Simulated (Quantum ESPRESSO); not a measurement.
# Relaxation of cell and atoms, with input and output: TiP₅ (part 1 of 2)

The run: relaxation of cell and atoms of TiP₅ (6 atoms in the cell). Method and program: Kohn-Sham DFT of a periodic cell, RPBE with D2, SSSP 1.3 efficiency PBE, no spin polarisation (Quantum ESPRESSO 7.5).

The structure was made by swapping elements on the sites of another compound; it need not be a known phase.

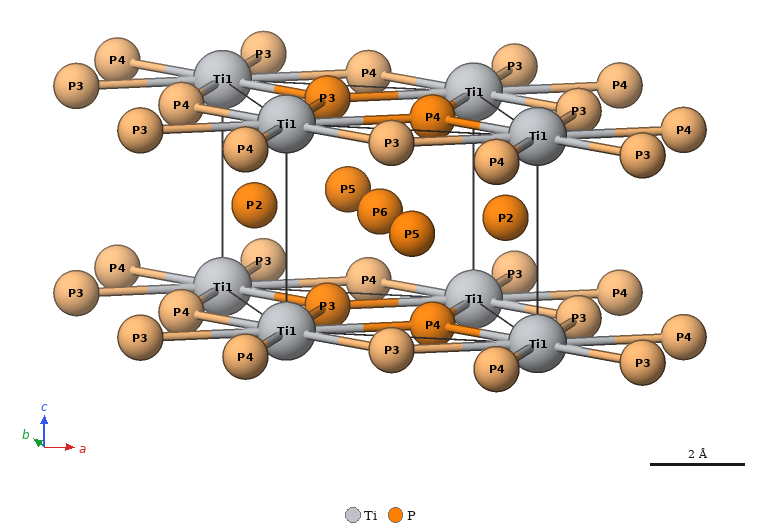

*The structure (ball-and-stick view of the cell of the calculation, seen slightly off an axis; neighbours outside the cell are drawn fainter; atoms are numbered from 1 in the order of the input). An atom can appear more than once, as a periodic image.*

**Key numbers**

| quantity | value |
| --- | --- |
| outcome | converged |
| space group (tolerance 0.01 Å) | P6/mmm (191) |
| electrons treated | 37.500 |
| free energy | −2572.2811 eV |
| Fermi energy | 9.120 eV |
| gap on the k-point mesh | none (metallic) |
| pressure | 0.01 GPa |
| final volume | 108.30 Å³ |
| largest force (length of the vector) at the end | under 0.001 eV/Å |
| final cell | a = 5.024 Å, b = 5.024 Å, c = 4.955 Å, α = 90.00°, β = 90.00°, γ = 120.00° |
| hardware | 1 thread of AMD EPYC (Zen 5), 16 GiB of memory available, shared host |
| wall time | 7.5 min |
| peak memory | 0.54 GiB |

**Remarks**

Settings chosen away from the usual ones: tot_charge set to -0.5. Further notes kept with the run: potentials made for another functional; D2 scale of PBE kept for another functional. Notes on the run: negative rho. Points of doubt noted for this run: coarse mesh; d2 scale of pbe kept for another functional; potentials made for another functional. The cell is charged and computed with a neutralising background, so its energy and pressure depend on the cell and aren't those of a real crystal.

**Input**
```
&CONTROL
  calculation = 'vc-relax'
  prefix = 'pwscf'
  outdir = './tmp'
  pseudo_dir = './pseudo'
  tprnfor = .true.
  tstress = .true.
  disk_io = 'low'
  nstep = 40
  forc_conv_thr = 0.0004
  etot_conv_thr = 1d-05
/
&SYSTEM
  ibrav = 0
  nat = 6
  ntyp = 2
  ecutwfc = 55
  ecutrho = 440
  nbnd = 27
  input_dft = 'rpbe'
  occupations = 'smearing'
  smearing = 'gaussian'
  degauss = 0.00999582
  vdw_corr = 'grimme-d2'
  tot_charge = -0.5
/
&ELECTRONS
  conv_thr = 1.2d-09
  electron_maxstep = 120
  mixing_beta = 0.5
/
&IONS
  ion_dynamics = 'bfgs'
/
&CELL
  cell_dynamics = 'bfgs'
  press = 0
  press_conv_thr = 0.3
/
ATOMIC_SPECIES
Ti    47.8670 ti_pbe_v1.4.uspp.F.UPF
P     30.9738 P.pbe-n-rrkjus_psl.1.0.0.UPF
CELL_PARAMETERS angstrom
   5.6004374900    0.0000000000    0.0000000000
  -2.8002187400    4.8501211300    0.0000000000
   0.0000000000    0.0000000000    4.5173055400
ATOMIC_POSITIONS crystal
Ti     0.0000000000    0.0000000000    0.0000000000
P      0.0000000000    0.5000000000    0.5000000000
P      0.3333333300    0.6666666700    0.0000000000
P      0.6666666700    0.3333333300    0.0000000000
P      0.5000000000    0.0000000000    0.5000000000
P      0.5000000000    0.5000000000    0.5000000000
K_POINTS automatic
4 4 4 0 0 0
```

Run as:
```bash
OMP_NUM_THREADS=1 pw.x -in pw.in > pw.out
```

**Output**
```
This program is part of the open-source Quantum ESPRESSO suite
     for quantum simulation of materials; please cite
         "P. Giannozzi et al., J. Phys.:Condens. Matter 21 395502 (2009);
         "P. Giannozzi et al., J. Phys.:Condens. Matter 29 465901 (2017);
         "P. Giannozzi et al., J. Chem. Phys. 152 154105 (2020);
          URL
     in publications or presentations arising from this work. More details at

     IMPORTANT: XC functional enforced from input :
     Exchange-correlation= RPBE
                           (   1   4  44   4   0   0   0)
     Any further DFT definition will be discarded
     Please, verify this is what you really want

     Message from routine setup:
     using ibrav=0 with symmetry is DISCOURAGED, use correct ibrav instead

     G-vector sticks info
     --------------------
     sticks:   dense  smooth     PW     G-vecs:    dense   smooth      PW
     Sum        3403    1687    499               129267    45623    6939

     Using Slab Decomposition

     bravais-lattice index     =            0
     lattice parameter (alat)  =      10.5833  a.u.
     unit-cell volume          =     828.0386 (a.u.)^3
     number of atoms/cell      =            6
     number of atomic types    =            2
     number of electrons       =        37.50
     number of Kohn-Sham states=           27
     kinetic-energy cutoff     =      55.0000  Ry
     charge density cutoff     =     440.0000  Ry
     scf convergence threshold =      1.2E-09
     mixing beta               =       0.5000
     number of iterations used =            8  plain     mixing
     energy convergence thresh.=      1.0E-05
     force convergence thresh. =      4.0E-04
     press convergence thresh. =      3.0E-01
     Exchange-correlation= RPBE
                           (   1   4  44   4   0   0   0)
     nstep                     =           40

     celldm(1)=  10.583293  celldm(2)=   0.000000  celldm(3)=   0.000000
     celldm(4)=   0.000000  celldm(5)=   0.000000  celldm(6)=   0.000000

     crystal axes: (cart. coord. in units of alat)
               a(1) = (   1.000000   0.000000   0.000000 )
               a(2) = (  -0.500000   0.866025   0.000000 )
               a(3) = (   0.000000   0.000000   0.806599 )

     reciprocal axes: (cart. coord. in units 2 pi/alat)
               b(1) = (  1.000000  0.577350 -0.000000 )
               b(2) = (  0.000000  1.154701  0.000000 )
               b(3) = (  0.000000 -0.000000  1.239774 )

     PseudoPot. # 1 for Ti read from file:
     ti_pbe_v1.4.uspp.F.UPF
     Pseudo is Ultrasoft + core correction, Zval = 12.0
     Generated by new atomic code, or converted to UPF format
     Using radial grid of  851 points,  6 beta functions with:
                l(1) =   0
                l(2) =   0
                l(3) =   1
                l(4) =   1
                l(5) =   2
                l(6) =   2
     Q(r) pseudized with  6 coefficients,  rinner =    1.000   1.000   1.000
                                                       1.000   1.000

     PseudoPot. # 2 for P  read from file:
     P.pbe-n-rrkjus_psl.1.0.0.UPF
     Pseudo is Ultrasoft + core correction, Zval =  5.0
     Generated using "atomic" code by A. Dal Corso  v.5.1
     Using radial grid of 1147 points,  6 beta functions with:
                l(1) =   0
                l(2) =   0
                l(3) =   1
                l(4) =   1
                l(5) =   2
                l(6) =   2
     Q(r) pseudized with 0 coefficients

     atomic species   valence    mass     pseudopotential
     Ti               12.00    47.86700     Ti( 1.00)
     P                 5.00    30.97380     P ( 1.00)

     24 Sym. Ops., with inversion, found

   Cartesian axes

     site n.     atom                  positions (alat units)
         1        Ti     tau(   1) = (   0.0000000   0.0000000   0.0000000  )
         2        P      tau(   2) = (  -0.2500000   0.4330127   0.4032993  )
         3        P      tau(   3) = (  -0.0000000   0.5773503   0.0000000  )
         4        P      tau(   4) = (   0.5000000   0.2886751   0.0000000  )
         5        P      tau(   5) = (   0.5000000   0.0000000   0.4032993  )
         6        P      tau(   6) = (   0.2500000   0.4330127   0.4032993  )

     -------------------------------------------------
     Parameters for Dispersion (Grimme-D2) Correction:
     -------------------------------------------------
       atom      VdW radius       C_6

        Ti         2.952        374.666
        P          3.222        271.980

     number of k points=    12  Gaussian smearing, width (Ry)=  0.0100
                       cart. coord. in units 2pi/alat
        k(    1) = (   0.0000000   0.0000000   0.0000000), wk =   0.0312500
        k(    2) = (   0.0000000   0.0000000   0.3099435), wk =   0.0625000
        k(    3) = (   0.0000000   0.0000000  -0.6198869), wk =   0.0312500
        k(    4) = (   0.0000000   0.2886751   0.0000000), wk =   0.1875000
        k(    5) = (   0.0000000   0.2886751   0.3099435), wk =   0.3750000
        k(    6) = (   0.0000000   0.2886751  -0.6198869), wk =   0.1875000
        k(    7) = (   0.0000000  -0.5773503   0.0000000), wk =   0.0937500
        k(    8) = (   0.0000000  -0.5773503   0.3099435), wk =   0.1875000
        k(    9) = (   0.0000000  -0.5773503  -0.6198869), wk =   0.0937500
        k(   10) = (   0.2500000   0.4330127   0.0000000), wk =   0.1875000
        k(   11) = (   0.2500000   0.4330127   0.3099435), wk =   0.3750000
        k(   12) = (   0.2500000   0.4330127  -0.6198869), wk =   0.1875000

     Dense  grid:   129267 G-vectors     FFT dimensions: (  72,  72,  60)

     Smooth grid:    45623 G-vectors     FFT dimensions: (  50,  50,  45)

     Check: negative core charge=   -0.000001

     Initial potential from superposition of free atoms

     starting charge      35.9992, renormalised to      37.5000

     negative rho (up, down):  1.218E-03 0.000E+00
     Starting wfcs are   30 randomized atomic wfcs

     Self-consistent Calculation

     iteration #  1     ecut=    55.00 Ry     beta= 0.50
     Davidson diagonalization with overlap
     ethr =  1.00E-02,  avg # of iterations =  2.3

     negative rho (up, down):  2.348E-04 0.000E+00

     total energy              =    -187.28829465 Ry
     estimated scf accuracy    <       2.51893528 Ry

     iteration #  2     ecut=    55.00 Ry     beta= 0.50
     Davidson diagonalization with overlap
     ethr =  6.72E-03,  avg # of iterations =  6.2

     negative rho (up, down):  3.458E-04 0.000E+00

     total energy              =    -189.32444109 Ry
     estimated scf accuracy    <       6.57814252 Ry

     iteration #  3     ecut=    55.00 Ry     beta= 0.50
     Davidson diagonalization with overlap
     ethr =  6.72E-03,  avg # of iterations =  2.3

     negative rho (up, down):  3.752E-04 0.000E+00

     total energy              =    -189.20496727 Ry
     estimated scf accuracy    <       3.04990508 Ry

     iteration #  4     ecut=    55.00 Ry     beta= 0.50
     Davidson diagonalization with overlap
     ethr =  6.72E-03,  avg # of iterations =  1.0

     negative rho (up, down):  4.190E-04 0.000E+00

     total energy              =    -188.97415155 Ry
     estimated scf accuracy    <       2.42822197 Ry

     iteration #  5     ecut=    55.00 Ry     beta= 0.50
     Davidson diagonalization with overlap
     ethr =  6.48E-03,  avg # of iterations =  1.1

     negative rho (up, down):  4.575E-04 0.000E+00

     total energy              =    -188.89403129 Ry
     estimated scf accuracy    <       1.68500775 Ry

     iteration #  6     ecut=    55.00 Ry     beta= 0.50
     Davidson diagonalization with overlap
     ethr =  4.49E-03,  avg # of iterations =  2.8

     negative rho (up, down):  7.474E-04 0.000E+00

     total energy              =    -188.65484292 Ry
     estimated scf accuracy    <       0.76580570 Ry

     iteration #  7     ecut=    55.00 Ry     beta= 0.50
     Davidson diagonalization with overlap
     ethr =  2.04E-03,  avg # of iterations =  7.0

     negative rho (up, down):  4.784E-04 0.000E+00

     total energy              =    -189.12931398 Ry
     estimated scf accuracy    <      20.05443997 Ry

     iteration #  8     ecut=    55.00 Ry     beta= 0.50
     Davidson diagonalization with overlap
     ethr =  2.04E-03,  avg # of iterations =  1.1

     negative rho (up, down):  4.565E-04 0.000E+00

     total energy              =    -189.17302881 Ry
     estimated scf accuracy    <       7.16955886 Ry

     iteration #  9     ecut=    55.00 Ry     beta= 0.50
     Davidson diagonalization with overlap
     ethr =  2.04E-03,  avg # of iterations =  1.0

     negative rho (up, down):  4.205E-04 0.000E+00

     total energy              =    -188.96465660 Ry
     estimated scf accuracy    <       5.25766365 Ry

     iteration # 10     ecut=    55.00 Ry     beta= 0.50
     Davidson diagonalization with overlap
     ethr =  2.04E-03,  avg # of iterations =  1.0

     negative rho (up, down):  3.772E-04 0.000E+00

     total energy              =    -188.87982694 Ry
     estimated scf accuracy    <       1.10317725 Ry

[... 122 further cycles ...]
     iteration # 10     ecut=    55.00 Ry     beta= 0.50
     Davidson diagonalization with overlap
     ethr =  3.86E-06,  avg # of iterations =  1.5

     negative rho (up, down):  4.424E-04 0.000E+00

     total energy              =    -189.05884959 Ry
     estimated scf accuracy    <       0.01378020 Ry

     iteration # 11     ecut=    55.00 Ry     beta= 0.50
     Davidson diagonalization with overlap
     ethr =  3.86E-06,  avg # of iterations =  2.5

     negative rho (up, down):  4.410E-04 0.000E+00

     total energy              =    -189.05907006 Ry
     estimated scf accuracy    <       0.00134191 Ry
```
